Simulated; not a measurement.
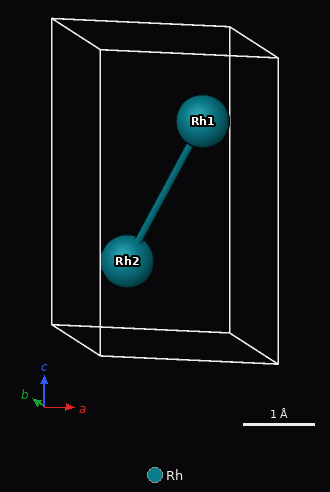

**Figure 1.** The structure as given in the input (ball-and-stick view of the cell of the calculation, seen slightly off an axis; atoms are numbered from 1 in the order of the input).

**Run report: Rh, single-point calculation**

System: Rh (P6₃/mmc, 2 atoms in the cell).
Method: DFT PBE, scalar-relativistic, plane waves, PAW, PAW set soft_1, no spin polarisation.

The structure derives from a Materials Project entry. Figures and captions count atoms from 1; the log counts them from 0 in places.

### The program's output
```
Engine: dft, x86_64-unknown-linux-gnu
Pseudopotentials: kind: paw
Pseudopotential: Rh, paw, valence charge 17, recommended cutoff 420 eV (normal), [file]
Functional definition: PBE
  parameter kappa = 0.804
  parameter beta = 0.06672455060314922
  exchange = pbe_x(kappa = kappa, mu = beta*pi^2/3)
  correlation = pbe_c(beta = beta)
Crystal: 2 atoms, lattice volume = 25.447 Å³
Basis set: ecut = 420 eV, 513 PW (Γ), exchange–correlation on 36×36×60 points (8 copies of the dense FFT grid, shifted against one another)
Bands: 21, of which v1, the nominal top of the filled ones, is band 17 counted from 1 (16 counted from 0)
Symmetry: 24 space group operations
Space group: P63/mmc (ITA 194), of the structure as read, at distance tolerance 2.9e-5 Å
k-points: 222 of 3240
Non-local potential: Rh, projectors of the file, l = 0: 3, l = 1: 2, l = 2: 2, l = 3: 1
PAW form: soft (Blöchl's): semilocal exchange-correlation on the pseudo side does not see the compensation charge
PAW one-centre angular grid: Rh, 590 points (default); XC on 64 Gauss nodes
Initial density: superposition of atomic densities (chi_scale 0.1, normalization cell)
Initial wavefunctions: pseudopotential atomic-orbital guess
Functional: x = pbe(κ = 0.804, μ = 0.2195149727645171), c = pbe(β = 0.06672455060314922)
SCF iter   1: F=—  HF=-12806.341935 eV  |F-HF|=—  |Δ(HF+E_count)|=         —  Δρ=1.08e-1  dr2=2.71e0  ethr=3.10e-3  ⟨swp⟩=4.4  Hψ=17668  notcnv=0
preconditioner: auto → none  [metal: Δε(μ)=0.006 eV  Ē_g=8.317 eV  σ=0.150 eV  W_gap=0.02  n_scr=8 (ndim 8)  ℏωp=31.2 eV  f_vac=0.000  D(μ)=2.69/eV (n_scr^D=36)  sad-step TF]
SCF iter   2: F=—  HF=-12805.718773 eV  |F-HF|=—  |Δ(HF+E_count)|=   6.23e-1  Δρ=5.75e-2  dr2=7.54e-1  ethr=3.10e-3  ⟨swp⟩=2.7  Hψ=9180  notcnv=0  defer=15
SCF iter   3: F=—  HF=-12805.505287 eV  |F-HF|=—  |Δ(HF+E_count)|=   2.13e-1  Δρ=4.37e-3  dr2=2.68e-3  ethr=2.22e-3  ⟨swp⟩=2.0  Hψ=7416  notcnv=0  defer=15
SCF iter   4: F=—  HF=-12805.505915 eV  |F-HF|=—  |Δ(HF+E_count)|=   6.28e-4  Δρ=3.36e-4  dr2=1.47e-5  ethr=7.87e-6  ⟨swp⟩=2.4  Hψ=9940  notcnv=0  defer=12
SCF iter   5: F=—  HF=-12805.505939 eV  |F-HF|=—  |Δ(HF+E_count)|=   2.40e-5  Δρ=8.97e-5  dr2=9.62e-7  ethr=4.33e-8  ⟨swp⟩=2.5  Hψ=7883  notcnv=0  defer=12
SCF iter   6: F=-12805.505939 eV  HF=-12805.505939 eV  |F-HF|=1.41e-8  |Δ(HF+E_count)|=   3.09e-7  Δρ=1.71e-5  dr2=2.96e-8  ethr=2.94e-10  ⟨swp⟩=8.6  Hψ=30532  notcnv=0
SCF 1 converged in 6 iterations: F = -12805.505939 eV  dr2 = 2.96e-8
  greatest PAW one-centre occupation: 1.000 electrons in one spin orbital (limit 2), on the Rh atom at site 1 (counted from 0), in its partial waves of l = 0
SCF converged after 6 iterations
Free energy (F): -12805.505939 eV
Harris-Foulkes:  -12805.505939 eV  (|F-HF|=1.41e-8)
Internal energy: -12805.472856 eV  (E = F + TS)
E sigma→0 (E₀):  -12805.489398 eV
Entropy (-TS):   -0.033083 eV (-16.541 meV/atom)
Fermi energy:    24.797381 eV
--- Per-component energies (eV) ---
  E_band       = -100.654897
  E_kinetic    = 1082.728866
  E_local      = -2756.880404  (includes V_loc(G=0)·N_el)
  E_nonlocal   = 596.789833
  E_hartree    = 1033.532922
  E_xc         = -406.444677
  E_vxc        = -510.353232  (∫ρ·V_xc dr)
  E_paw        = -7207.777967  (= ΣΔE_a)
  E_vpaw       = -580.002657  (= ΣTr[D̂ρ^β])
  E_aug_tail   = 0.000078  (compensation charges beyond the density's cutoff)
  E_ewald      = -5147.421507
  E_smearing   = -0.033083  (= −TS)
  E_closure    = 0.000000  (closes the sum)
  Σ components = -12805.505939   (vs F -12805.505939, Δ=0.00e0)
--- Forces (eV/Å), atoms counted from 1 ---
  atom   1  Rh    -0.00000000    -0.00000000     0.00000000
  atom   2  Rh    -0.00000000     0.00000000     0.00000000
  max |Σ_I F_I| component: 1.39e-17 eV/Å
--- Stress (GPa, compression-positive) ---
       40.825643       0.000000       0.000000
        0.000000      40.825643       0.000000
        0.000000       0.000000      22.641453
  P = ⅓ Tr σ = 34.7642 GPa (347.642 kbar)
--- Band table (eV; the first three rows and the last of 222) ---
  k-point 0: bands = ["-54.3837", "-54.2486", "-22.6270", "-21.8276", "-21.8276", "-21.7532", "-21.7223", "-21.7223", "16.2002", "17.9348", "20.9225", "21.3993", "21.3993", "21.9008", "21.9008", "23.0287", "23.0287", "24.9854", "25.0153", "25.0153", "33.5840"]
  k-point 1: bands = ["-54.3804", "-54.2519", "-22.6063", "-21.8251", "-21.8251", "-21.7753", "-21.7249", "-21.7249", "16.3028", "17.9604", "20.8885", "21.3736", "21.3736", "21.8624", "21.8624", "23.1199", "23.1199", "24.6168", "25.0018", "25.0018", "34.0644"]
  k-point 2: bands = ["-54.3709", "-54.2616", "-22.5461", "-21.8394", "-21.8176", "-21.8176", "-21.7324", "-21.7324", "16.5983", "18.0274", "20.8021", "21.3225", "21.3225", "21.7594", "21.7594", "23.3608", "23.3608", "23.7233", "24.9504", "24.9504", "35.2895"]
  k-point 221: bands = ["-54.1784", "-54.1784", "-22.4841", "-22.4841", "-22.3493", "-22.3493", "-21.9252", "-21.9252", "19.4497", "19.4497", "20.0169", "20.0169", "21.2862", "21.2862", "22.6231", "22.6231", "25.1168", "25.1168", "33.1207", "33.1207", "35.2814"]
```

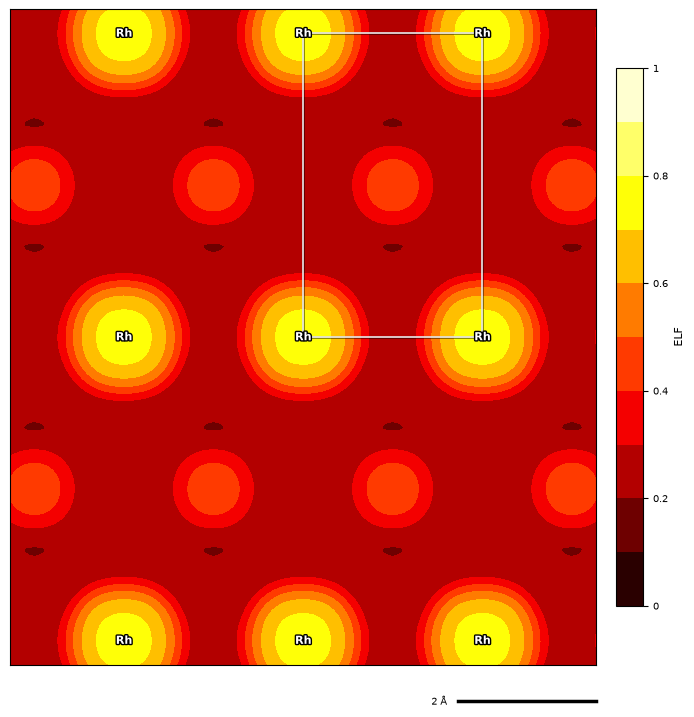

**Figure 2.** ELF on the (100) plane of the conventional cell. Atoms in the plane: Rh. Rh–Rh (2.59 Å): the ELF is about 0.25 at the midpoint; no shared electron pair. The strong features right at Rh lie inside the PAW spheres (semicore, d or f shells) and say nothing about bonding. The fields are those of the smooth PAW valence density.

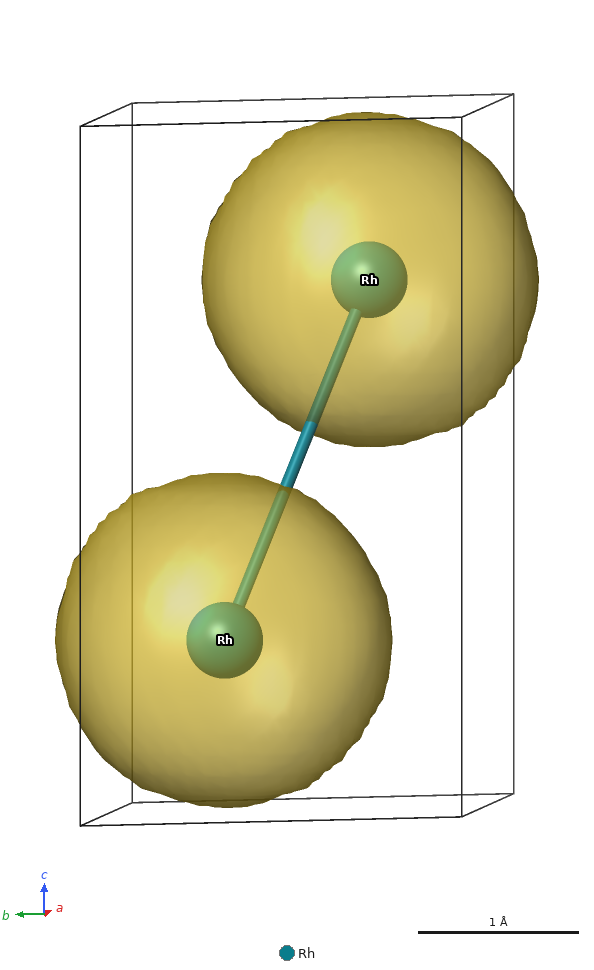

**Figure 3.** Isosurface of the valence pseudo-density at 0.6 e/Å³ (yellow), seen at an oblique angle. Sticks mark near contacts. The outline is the cell set on symmetry axes. At this value the density breaks into separate islands; it holds about 85 % of the electrons treated as valence (semicore included). It is pinched off along the Rh–Rh (2.59 Å) and Rh–Rh (2.65 Å) contacts. On the grid the lowest density along these lines, outside the cores, is 0.44 e/Å³ (Rh–Rh, 2.59 Å) and 0.41 e/Å³ (Rh–Rh, 2.65 Å).

This output came from the following input.

### Input file
```yaml
crystal:
  lattice:
    - [2.5886, 0.0, 0.0]
    - [-1.2943, 2.2417933602, 0.0]
    - [0.0, 0.0, 4.3851186776]
  atoms:
    - { symbol: Rh, position: [0.6666666667, 0.3333333333, 0.75] }
    - { symbol: Rh, position: [0.3333333333, 0.6666666667, 0.25] }
basis:
  ecutwfc: 420
kpoints:
  mp_grid: { grid: [18, 18, 10] }
hamiltonian:
  xc: pbe
  pseudopotentials: { kind: paw, paw: { folder: soft_1 } }
scf:
  occupations: { method: gaussian, width: 0.15 }
output:
  forces: true
  stress: true
  eigenvalues: true
  write_density: true
  write_potential: true
  elf: true
  volumetric_format: npy
```

Launch command:
```bash
dft run input.yaml --threads 1 --pin off --max-ram 2048MiB --backend cpu --events-out ev --progress --plain --runs-dir out
```

### Results in brief

| quantity | value |
| --- | --- |
| outcome | converged |
| space group (tolerance 0.01 Å) | P6₃/mmc (194) |
| electrons treated | 34 |
| free energy | −12805.5059 eV |
| Fermi energy | 24.797 eV |
| gap on the k-point mesh | none (metallic) |
| pressure | 34.76 GPa |
| largest force (length of the vector) | under 0.001 eV/Å |
| hardware | 1 thread of AMD EPYC (Zen 5), 64 GiB of memory available, shared host |
| wall time | 2.5 s |
| peak memory | 0.43 GiB |

The cell is under a pressure of 35 GPa at this level, so it is not at its equilibrium volume.
